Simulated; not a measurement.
# Geometry relaxation of Cu (part 1 of 3)

Cu (slab, 19 atoms in the cell), computed with DFT PBEsol, scalar-relativistic, plane waves, PAW, no spin polarisation.

The structure derives from an entry of the Crystallography Open Database.

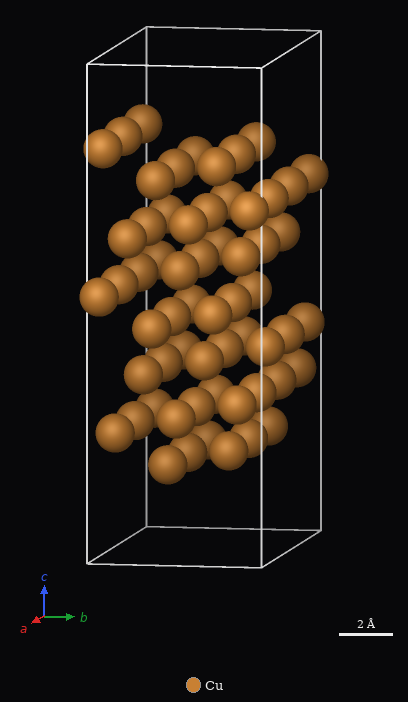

Fig. 1: The structure as given in the input (spheres-only view of the 3 × 1 repeat of the cell, with the vacuum cut short, seen slightly off an axis).

## Input
```yaml
crystal:
  lattice:
    - [2.5196845595, 0.0, 0.0]
    - [-1.2598422798, 6.5463325142, 0.0]
    - [0.0, 0.0, 27.3438829672]
  atoms:
    - { symbol: Cu, position: [0.1851851852, 0.3703703704, 0.2742843805] }
    - { symbol: Cu, position: [0.3703703704, 0.7407407407, 0.2993638938] }
    - { symbol: Cu, position: [0.5555555556, 0.1111111111, 0.3244434071] }
    - { symbol: Cu, position: [0.7407407407, 0.4814814815, 0.3495229203] }
    - { symbol: Cu, position: [0.9259259259, 0.8518518519, 0.3746024336] }
    - { symbol: Cu, position: [0.1111111111, 0.2222222222, 0.3996819469] }
    - { symbol: Cu, position: [0.2962962963, 0.5925925926, 0.4247614602] }
    - { symbol: Cu, position: [0.4814814815, 0.962962963, 0.4498409734] }
    - { symbol: Cu, position: [0.6666666667, 0.3333333333, 0.4749204867] }
    - { symbol: Cu, position: [0.8518518519, 0.7037037037, 0.5] }
    - { symbol: Cu, position: [0.037037037, 0.0740740741, 0.5250795133] }
    - { symbol: Cu, position: [0.2222222222, 0.4444444444, 0.5501590266] }
    - { symbol: Cu, position: [0.4074074074, 0.8148148148, 0.5752385398] }
    - { symbol: Cu, position: [0.5925925926, 0.1851851852, 0.6003180531] }
    - { symbol: Cu, position: [0.7777777778, 0.5555555556, 0.6253975664] }
    - { symbol: Cu, position: [0.962962963, 0.9259259259, 0.6504770797] }
    - { symbol: Cu, position: [0.1481481481, 0.2962962963, 0.6755565929] }
    - { symbol: Cu, position: [0.3333333333, 0.6666666667, 0.7006361062] }
    - { symbol: Cu, position: [0.5185185185, 0.037037037, 0.7257156195] }
basis:
  ecutwfc: 420
kpoints:
  mp_grid: { grid: [14, 6, 1] }
hamiltonian:
  xc: pbesol
scf:
  occupations: { method: gaussian, width: 0.1 }
output:
  forces: true
  eigenvalues: true
  write_density: true
  write_potential: true
  elf: true
  volumetric_format: npy
relax:
  adjacent_minimum: "off"
  f_tol: 0.02
  max_steps: 60
efield:
  axis: 3
  dipole_correction: true
```

Run on 4 threads of Arm Neoverse V1, 24 GiB of memory available, shared host.

Command:
```bash
dft run input.yaml --threads 4 --pin off --max-ram 10240MiB --backend cpu --events-out ev --progress --plain --runs-dir out
```

## Output
```
Warning: crystal.symmetry: narrowed to the stabiliser of the k-point mesh — unitary ops 2 → 1; excluded 1 operation that carries a point of the 14×6×1 mesh (shift [0, 0, 0]) off the mesh (the run samples exactly the mesh kpoints.mp_grid names, as under crystal.symmetry.detect: false, and its converged state has the mesh's symmetry, not the crystal's; ε∞, the Born charges and the force constants of a linear response (`dielectric:` by the response, `phonons.method: dfpt`) are averaged over those of the crystal's operations that the state keeps within a tolerance, where `mesh_tensors`, `unaveraged_element` or `gamma_mean_max_change_ev_ang2` stands beside them; a row that `dielectric.field_direction` solves alone is averaged likewise, with nothing beside; a Γ-centred mesh of equal divisions is mapped onto itself by every operation and keeps the whole group, as does a half-shifted one under kpoints.further_shifts: images)
Engine: dft, aarch64-unknown-linux-gnu
Pseudopotentials: kind: paw
Pseudopotential: Cu, paw, valence charge 19, recommended cutoff 420 eV (normal), Cu.paw
Functional definition: PBEsol
  exchange = pbesol_x
  correlation = pbesol_c
Crystal: 19 atoms, lattice volume = 451.029 Å³
Basis set: ecut = 420 eV, 8819 PW (Γ), exchange–correlation on 36×90×384 points (8 copies of the dense FFT grid, shifted against one another)
Bands: 217, of which v1, the nominal top of the filled ones, is band 181 counted from 1 (180 counted from 0)
Symmetry: 1 space group operations
k-points: 44 of 84 (time reversal used)
Non-local potential: Cu, projectors of the file, l = 0: 3, l = 1: 2, l = 2: 3, l = 3: 1
PAW form: soft (Blöchl's): semilocal exchange-correlation on the pseudo side does not see the compensation charge
PAW frozen core: Cu, regenerated for the run's functional, and the local potential with it (the file was generated under x = pbe(κ = 0.804, μ = 0.2195149727645171), c = pbe(β = 0.06672455060314922))
PAW one-centre angular grid: Cu, 590 points (default); XC on 64 Gauss nodes
Initial density: superposition of atomic densities (neutral atoms: chi_scale 0, normalization atom), corrected by the library's trained network
Initial wavefunctions: pseudopotential atomic-orbital guess
Functional: x = pbesol(κ = 0.804, μ = 0.12345679012345678), c = pbesol(β = 0.046)
SCF iter   1: F=—  HF=-125182.716029 eV  |F-HF|=—  |Δ(HF+E_count)|=         —  Δρ=1.47e-2  dr2=7.87e-1  ethr=1.77e-3  p=-0.000 e·Å  D=-3.82e-12 V/Å  ΔV_dip=0.00 eV  dr2_dipole=8.52e-11  V_vac-E_F(+/−)=4.36/4.36 eV  ⟨swp⟩=6.2  Hψ=37074  notcnv=0  defer=640
efield: sawtooth ramp at fractional position 0.9500 (placed from the atoms, in the widest stretch of the axis that holds none; the zero of the levels goes with the place), width 0.1000; the density the first Hamiltonian is built on has a dipole p = -0.000 e·Å; the dipole correction subtracts the counter field D = -3.82e-12 V/Å, which shifts the + side's vacuum level by +0.00 eV against the − side's; the planar-averaged density in the ramp window peaks in size at 8.3e-6 e/Å³
preconditioner: auto → LDOS  [metal: Δε(μ)=0.020 eV  Ē_g=8.795 eV  σ=0.100 eV  W_gap=0.11  n_scr=114 (ndim 8)  ℏωp=25.3 eV  f_vac=0.488  D(μ)=7.06/eV (n_scr^D=40)  β→1.0]
SCF iter   2: F=—  HF=-125183.781156 eV  |F-HF|=—  |Δ(HF+E_count)|=    1.07e0  Δρ=4.22e-2  dr2=4.31e0  ethr=2.18e-4  p=-0.000 e·Å  D=-3.64e-5 V/Å  ΔV_dip=0.00 eV  dr2_dipole=3.15e-9  V_vac-E_F(+/−)=4.60/4.60 eV  ⟨swp⟩=2.9  Hψ=21648  notcnv=0  defer=1241  recentre
SCF iter   3: F=—  HF=-125182.611793 eV  |F-HF|=—  |Δ(HF+E_count)|=    1.17e0  Δρ=2.78e-3  dr2=5.53e-2  ethr=2.18e-4  p=0.000 e·Å  D=1.11e-6 V/Å  ΔV_dip=-0.00 eV  dr2_dipole=8.63e-9  V_vac-E_F(+/−)=4.46/4.46 eV  ⟨swp⟩=2.2  Hψ=18736  notcnv=0  defer=1242
SCF iter   4: F=—  HF=-125182.605141 eV  |F-HF|=—  |Δ(HF+E_count)|=   6.65e-3  Δρ=8.35e-4  dr2=2.41e-3  ethr=1.53e-5  p=-0.000 e·Å  D=-1.21e-5 V/Å  ΔV_dip=0.00 eV  dr2_dipole=1.97e-7  V_vac-E_F(+/−)=4.52/4.52 eV  ⟨swp⟩=2.1  Hψ=13520  notcnv=0  defer=1242
SCF iter   5: F=—  HF=-125182.605144 eV  |F-HF|=—  |Δ(HF+E_count)|=   2.44e-6  Δρ=3.98e-4  dr2=4.12e-4  ethr=6.68e-7  p=0.000 e·Å  D=1.36e-6 V/Å  ΔV_dip=-0.00 eV  dr2_dipole=3.33e-9  V_vac-E_F(+/−)=4.52/4.52 eV  ⟨swp⟩=2.3  Hψ=13180  notcnv=0  defer=1242
SCF iter   6: F=—  HF=-125182.605186 eV  |F-HF|=—  |Δ(HF+E_count)|=   4.18e-5  Δρ=1.25e-4  dr2=5.60e-5  ethr=1.14e-7  p=-0.000 e·Å  D=-1.98e-6 V/Å  ΔV_dip=0.00 eV  dr2_dipole=2.90e-9  V_vac-E_F(+/−)=4.52/4.52 eV  ⟨swp⟩=2.3  Hψ=13459  notcnv=0  defer=1242
SCF iter   7: F=—  HF=-125182.605213 eV  |F-HF|=—  |Δ(HF+E_count)|=   2.75e-5  Δρ=5.77e-5  dr2=1.45e-5  ethr=2.77e-9  p=-0.000 e·Å  D=-5.58e-7 V/Å  ΔV_dip=0.00 eV  dr2_dipole=1.27e-10  V_vac-E_F(+/−)=4.53/4.53 eV  ⟨swp⟩=23.2  Hψ=115394  notcnv=0
iter 8 did not close the SCF: its close was put off until two iterations running show no level that it waits for move by more than its bar (scf_convergence_deferred on its scf_iter line)
SCF iter   8: F=-125182.605217 eV  HF=-125182.605217 eV  |F-HF|=1.50e-7  |Δ(HF+E_count)|=   4.05e-6  Δρ=2.22e-5  dr2=2.65e-6  ethr=2.77e-9  p=-0.000 e·Å  D=-9.42e-8 V/Å  ΔV_dip=0.00 eV  dr2_dipole=3.05e-12  V_vac-E_F(+/−)=4.53/4.53 eV  ⟨swp⟩=15.3  Hψ=94225  notcnv=0
SCF iter   9: F=-125182.605218 eV  HF=-125182.605218 eV  |F-HF|=2.94e-7  |Δ(HF+E_count)|=   9.21e-7  Δρ=1.16e-5  dr2=5.34e-7  ethr=7.34e-10  p=-0.000 e·Å  D=-2.60e-7 V/Å  ΔV_dip=0.00 eV  dr2_dipole=8.18e-11  V_vac-E_F(+/−)=4.53/4.53 eV  ⟨swp⟩=12.2  Hψ=77717  notcnv=0
SCF 1 converged in 9 iterations: F = -125182.605218 eV  dr2 = 5.34e-7
  greatest PAW one-centre occupation: 1.000 electrons in one spin orbital (limit 2), on the Cu atom at site 0 (counted from 0), in its partial waves of l = 0
relax step   1: F+E_penalty+E_count = -125182.60521839 eV  Δ(F+E_penalty+E_count) = +0.000e0 eV  max|allowed force component| = 5.357e-1 eV/Å  Δτ_max = 0.0000 Å  (9 SCF iters, dr2 threshold 1.00e-5 eV, accepted)
Initial density: handed on by an earlier stage of this run
Initial wavefunctions: those handed on with the density
iter 1 solved again at ethr=8.28e-6 eV; its pass at ethr=3.10e-3 eV (dr2=2.99e-2 eV) is discarded
SCF iter   1: F=—  HF=-125182.665502 eV  |F-HF|=—  |Δ(HF+E_count)|=         —  Δρ=3.30e-3  dr2=2.88e-2  ethr=8.28e-6  p=-0.000 e·Å  D=-2.60e-7 V/Å  ΔV_dip=0.00 eV  dr2_dipole=4.92e-11  V_vac-E_F(+/−)=4.52/4.52 eV  ⟨swp⟩=2.7  Hψ=29242  notcnv=0  defer=1245
efield: sawtooth ramp at fractional position 0.9500 (handed on by an earlier solve), width 0.1000; the density the first Hamiltonian is built on has a dipole p = -0.000 e·Å; the dipole correction subtracts the counter field D = -2.60e-7 V/Å, which shifts the + side's vacuum level by +0.00 eV against the − side's; the planar-averaged density in the ramp window peaks in size at 5.8e-6 e/Å³
preconditioner: auto → LDOS  [metal: Δε(μ)=0.024 eV  Ē_g=8.939 eV  σ=0.100 eV  W_gap=0.13  n_scr=114 (ndim 8)  ℏωp=25.3 eV  f_vac=0.489  D(μ)=6.83/eV (n_scr^D=36)  β→1.0]
SCF iter   2: F=—  HF=-125182.670482 eV  |F-HF|=—  |Δ(HF+E_count)|=   4.98e-3  Δρ=4.98e-3  dr2=6.69e-2  ethr=7.97e-6  p=-0.000 e·Å  D=-7.34e-6 V/Å  ΔV_dip=0.00 eV  dr2_dipole=2.30e-10  V_vac-E_F(+/−)=4.58/4.58 eV  ⟨swp⟩=2.6  Hψ=16046  notcnv=0  defer=1245  recentre
SCF iter   3: F=—  HF=-125182.659733 eV  |F-HF|=—  |Δ(HF+E_count)|=   1.07e-2  Δρ=2.28e-3  dr2=1.65e-2  ethr=7.97e-6  p=0.000 e·Å  D=2.43e-6 V/Å  ΔV_dip=-0.00 eV  dr2_dipole=7.93e-10  V_vac-E_F(+/−)=4.53/4.53 eV  ⟨swp⟩=2.4  Hψ=15855  notcnv=0  defer=1245
SCF iter   4: F=—  HF=-125182.657060 eV  |F-HF|=—  |Δ(HF+E_count)|=   2.67e-3  Δρ=2.37e-4  dr2=6.11e-4  ethr=4.57e-6  p=0.000 e·Å  D=4.26e-8 V/Å  ΔV_dip=-0.00 eV  dr2_dipole=2.01e-10  V_vac-E_F(+/−)=4.54/4.54 eV  ⟨swp⟩=2.0  Hψ=13401  notcnv=0  defer=1245
SCF iter   5: F=—  HF=-125182.657103 eV  |F-HF|=—  |Δ(HF+E_count)|=   4.37e-5  Δρ=3.57e-4  dr2=3.64e-4  ethr=1.69e-7  p=0.000 e·Å  D=1.05e-6 V/Å  ΔV_dip=-0.00 eV  dr2_dipole=1.35e-9  V_vac-E_F(+/−)=4.53/4.53 eV  ⟨swp⟩=2.9  Hψ=16411  notcnv=0  defer=1245
SCF iter   6: F=-125182.657048 eV  HF=-125182.657044 eV  |F-HF|=3.76e-6  |Δ(HF+E_count)|=   5.89e-5  Δρ=3.67e-5  dr2=8.65e-6  ethr=4.97e-9  p=-0.000 e·Å  D=-6.08e-8 V/Å  ΔV_dip=0.00 eV  dr2_dipole=2.63e-11  V_vac-E_F(+/−)=4.53/4.53 eV  ⟨swp⟩=18.5  Hψ=104401  notcnv=0
SCF 2 converged in 6 iterations: F = -125182.657048 eV  dr2 = 8.65e-6
  Residual-converged pass: ⟨swp⟩=1.0  Hψ=9724  notcnv=0  max |occ|·‖R‖ = 7.0e-9 eV (tolerance 1.0e-8 eV)  dr2=8.65e-6  dr2_onsite=2.82e-6  max |Δocc| = 1.3e-11
relax step   2: F+E_penalty+E_count = -125182.65704826 eV  Δ(F+E_penalty+E_count) = -5.183e-2 eV  max|allowed force component| = 3.486e-1 eV/Å  Δτ_max = 0.0482 Å  (6 SCF iters, dr2 threshold 1.79e-5 eV, accepted)
SCF iter   1: F=—  HF=-125182.724128 eV  |F-HF|=—  |Δ(HF+E_count)|=         —  Δρ=5.80e-3  dr2=8.61e-2  ethr=2.30e-4  p=-0.000 e·Å  D=-6.08e-8 V/Å  ΔV_dip=0.00 eV  dr2_dipole=1.15e-10  V_vac-E_F(+/−)=4.53/4.53 eV  ⟨swp⟩=4.5  Hψ=19562  notcnv=0  defer=1253
efield: sawtooth ramp at fractional position 0.9500 (handed on by an earlier solve), width 0.1000; the density the first Hamiltonian is built on has a dipole p = -0.000 e·Å; the dipole correction subtracts the counter field D = -6.08e-8 V/Å, which shifts the + side's vacuum level by +0.00 eV against the − side's; the planar-averaged density in the ramp window peaks in size at 4.6e-6 e/Å³
preconditioner: auto → LDOS  [metal: Δε(μ)=0.014 eV  Ē_g=8.963 eV  σ=0.100 eV  W_gap=0.08  n_scr=114 (ndim 8)  ℏωp=25.3 eV  f_vac=0.492  D(μ)=6.92/eV (n_scr^D=36)  β→1.0]
SCF iter   2: F=—  HF=-125182.728979 eV  |F-HF|=—  |Δ(HF+E_count)|=   4.85e-3  Δρ=7.77e-3  dr2=1.61e-1  ethr=2.39e-5  p=-0.000 e·Å  D=-5.71e-6 V/Å  ΔV_dip=0.00 eV  dr2_dipole=3.92e-11  V_vac-E_F(+/−)=4.62/4.62 eV  ⟨swp⟩=3.0  Hψ=19639  notcnv=0  defer=1250  recentre
SCF iter   3: F=—  HF=-125182.704618 eV  |F-HF|=—  |Δ(HF+E_count)|=   2.44e-2  Δρ=4.14e-3  dr2=5.01e-2  ethr=2.39e-5  p=0.000 e·Å  D=5.99e-6 V/Å  ΔV_dip=-0.00 eV  dr2_dipole=2.31e-8  V_vac-E_F(+/−)=4.54/4.54 eV  ⟨swp⟩=2.3  Hψ=15945  notcnv=0  defer=1250
SCF iter   4: F=—  HF=-125182.695344 eV  |F-HF|=—  |Δ(HF+E_count)|=   9.27e-3  Δρ=4.54e-4  dr2=1.15e-3  ethr=1.39e-5  p=-0.000 e·Å  D=-8.66e-7 V/Å  ΔV_dip=0.00 eV  dr2_dipole=4.70e-10  V_vac-E_F(+/−)=4.56/4.56 eV  ⟨swp⟩=2.1  Hψ=13243  notcnv=0  defer=1250
SCF iter   5: F=—  HF=-125182.695581 eV  |F-HF|=—  |Δ(HF+E_count)|=   2.36e-4  Δρ=5.52e-4  dr2=8.75e-4  ethr=3.18e-7  p=0.000 e·Å  D=3.97e-6 V/Å  ΔV_dip=-0.00 eV  dr2_dipole=1.55e-8  V_vac-E_F(+/−)=4.56/4.56 eV  ⟨swp⟩=3.0  Hψ=20213  notcnv=0  defer=1250
SCF iter   6: F=—  HF=-125182.695457 eV  |F-HF|=—  |Δ(HF+E_count)|=   1.24e-4  Δρ=1.37e-4  dr2=6.37e-5  ethr=2.42e-7  p=0.000 e·Å  D=1.06e-6 V/Å  ΔV_dip=-0.00 eV  dr2_dipole=3.19e-10  V_vac-E_F(+/−)=4.56/4.56 eV  ⟨swp⟩=2.0  Hψ=12520  notcnv=0  defer=1250
SCF iter   7: F=—  HF=-125182.695470 eV  |F-HF|=—  |Δ(HF+E_count)|=   1.33e-5  Δρ=5.33e-5  dr2=8.16e-6  ethr=1.77e-8  p=0.000 e·Å  D=5.08e-7 V/Å  ΔV_dip=-0.00 eV  dr2_dipole=2.92e-10  V_vac-E_F(+/−)=4.56/4.56 eV  ⟨swp⟩=2.0  Hψ=13235  notcnv=0  defer=1250
SCF iter   8: F=-125182.695475 eV  HF=-125182.695475 eV  |F-HF|=5.65e-7  |Δ(HF+E_count)|=   4.32e-6  Δρ=3.10e-5  dr2=3.49e-6  ethr=2.10e-9  p=0.000 e·Å  D=1.97e-7 V/Å  ΔV_dip=-0.00 eV  dr2_dipole=5.46e-11  V_vac-E_F(+/−)=4.56/4.56 eV  ⟨swp⟩=19.7  Hψ=101241  notcnv=0
SCF 3 converged in 8 iterations: F = -125182.695475 eV  dr2 = 3.49e-6
relax step   3: F+E_penalty+E_count = -125182.69547524 eV  Δ(F+E_penalty+E_count) = -3.843e-2 eV  max|allowed force component| = 5.255e-2 eV/Å  Δτ_max = 0.0700 Å  (8 SCF iters, dr2 threshold 7.60e-6 eV, accepted)
SCF iter   1: F=—  HF=-125182.698059 eV  |F-HF|=—  |Δ(HF+E_count)|=         —  Δρ=1.30e-3  dr2=4.15e-3  ethr=1.51e-5  p=0.000 e·Å  D=1.97e-7 V/Å  ΔV_dip=-0.00 eV  dr2_dipole=6.64e-11  V_vac-E_F(+/−)=4.56/4.56 eV  ⟨swp⟩=2.9  Hψ=16471  notcnv=0  defer=1253
efield: sawtooth ramp at fractional position 0.9500 (handed on by an earlier solve), width 0.1000; the density the first Hamiltonian is built on has a dipole p = 0.000 e·Å; the dipole correction subtracts the counter field D = 1.97e-7 V/Å, which shifts the + side's vacuum level by -0.00 eV against the − side's; the planar-averaged density in the ramp window peaks in size at 3.8e-6 e/Å³
preconditioner: auto → LDOS  [metal: Δε(μ)=0.010 eV  Ē_g=8.984 eV  σ=0.100 eV  W_gap=0.05  n_scr=114 (ndim 8)  ℏωp=25.3 eV  f_vac=0.493  D(μ)=6.87/eV (n_scr^D=36)  β→1.0]
SCF iter   2: F=—  HF=-125182.697174 eV  |F-HF|=—  |Δ(HF+E_count)|=   8.85e-4  Δρ=1.25e-3  dr2=4.74e-3  ethr=1.15e-6  p=-0.000 e·Å  D=-2.12e-6 V/Å  ΔV_dip=0.00 eV  dr2_dipole=1.03e-10  V_vac-E_F(+/−)=4.57/4.57 eV  ⟨swp⟩=2.5  Hψ=18365  notcnv=0  defer=1253
SCF iter   3: F=—  HF=-125182.697467 eV  |F-HF|=—  |Δ(HF+E_count)|=   2.92e-4  Δρ=1.53e-3  dr2=6.44e-3  ethr=1.15e-6  p=0.000 e·Å  D=3.35e-6 V/Å  ΔV_dip=-0.00 eV  dr2_dipole=6.00e-10  V_vac-E_F(+/−)=4.55/4.55 eV  ⟨swp⟩=2.2  Hψ=15637  notcnv=0  defer=1253
SCF iter   4: F=—  HF=-125182.696572 eV  |F-HF|=—  |Δ(HF+E_count)|=   8.95e-4  Δρ=7.79e-4  dr2=1.64e-3  ethr=1.15e-6  p=0.000 e·Å  D=1.64e-6 V/Å  ΔV_dip=-0.00 eV  dr2_dipole=3.65e-14  V_vac-E_F(+/−)=4.55/4.55 eV  ⟨swp⟩=2.0  Hψ=12040  notcnv=0  defer=1253
SCF iter   5: F=—  HF=-125182.696232 eV  |F-HF|=—  |Δ(HF+E_count)|=   3.40e-4  Δρ=2.20e-4  dr2=1.35e-4  ethr=4.55e-7  p=0.000 e·Å  D=7.88e-7 V/Å  ΔV_dip=-0.00 eV  dr2_dipole=2.66e-10  V_vac-E_F(+/−)=4.56/4.56 eV  ⟨swp⟩=2.0  Hψ=13107  notcnv=0  defer=1253
SCF iter   6: F=—  HF=-125182.696196 eV  |F-HF|=—  |Δ(HF+E_count)|=   3.56e-5  Δρ=5.34e-5  dr2=9.09e-6  ethr=3.75e-8  p=0.000 e·Å  D=1.79e-7 V/Å  ΔV_dip=-0.00 eV  dr2_dipole=5.95e-12  V_vac-E_F(+/−)=4.56/4.56 eV  ⟨swp⟩=2.0  Hψ=14691  notcnv=0  defer=1253
SCF iter   7: F=—  HF=-125182.696410 eV  |F-HF|=—  |Δ(HF+E_count)|=   2.14e-4  Δρ=1.33e-5  dr2=4.33e-7  ethr=2.52e-9  p=0.000 e·Å  D=2.68e-8 V/Å  ΔV_dip=-0.00 eV  dr2_dipole=5.96e-12  V_vac-E_F(+/−)=4.56/4.56 eV  ⟨swp⟩=2.4  Hψ=15685  notcnv=0  defer=1253
SCF iter   8: F=—  HF=-125182.696412 eV  |F-HF|=—  |Δ(HF+E_count)|=   1.73e-6  Δρ=5.82e-6  dr2=1.01e-7  ethr=2.77e-11  p=-0.000 e·Å  D=-2.63e-8 V/Å  ΔV_dip=0.00 eV  dr2_dipole=2.11e-12  V_vac-E_F(+/−)=4.56/4.56 eV  ⟨swp⟩=17.7  Hψ=81545  notcnv=0
iter 9 did not close the SCF: its close was put off until two iterations running show no level that it waits for move by more than its bar (scf_convergence_deferred on its scf_iter line)
SCF iter   9: F=-125182.696412 eV  HF=-125182.696412 eV  |F-HF|=6.62e-9  |Δ(HF+E_count)|=   2.93e-7  Δρ=3.13e-6  dr2=3.98e-8  ethr=2.77e-11  p=0.000 e·Å  D=5.81e-9 V/Å  ΔV_dip=-0.00 eV  dr2_dipole=3.41e-13  V_vac-E_F(+/−)=4.56/4.56 eV  ⟨swp⟩=12.5  Hψ=68605  notcnv=0
SCF iter  10: F=-125182.696412 eV  HF=-125182.696412 eV  |F-HF|=2.02e-8  |Δ(HF+E_count)|=   8.16e-9  Δρ=6.38e-7  dr2=1.86e-9  ethr=1.10e-11  p=-0.000 e·Å  D=-7.12e-9 V/Å  ΔV_dip=0.00 eV  dr2_dipole=3.98e-13  V_vac-E_F(+/−)=4.56/4.56 eV  ⟨swp⟩=9.0  Hψ=66001  notcnv=0
SCF 4 converged in 10 iterations: F = -125182.696412 eV  dr2 = 1.86e-9
relax step   4: F+E_penalty+E_count = -125182.69641222 eV  Δ(F+E_penalty+E_count) = -9.370e-4 eV  max|allowed force component| = 1.245e-2 eV/Å  Δτ_max = 0.0135 Å  (10 SCF iters, accepted)
```

The PBEsol relaxation behind this (19 atoms in its input) needed 21 min of wall time on 4 threads of Arm Neoverse V1. The machine was shared with other jobs. The program was a development build.
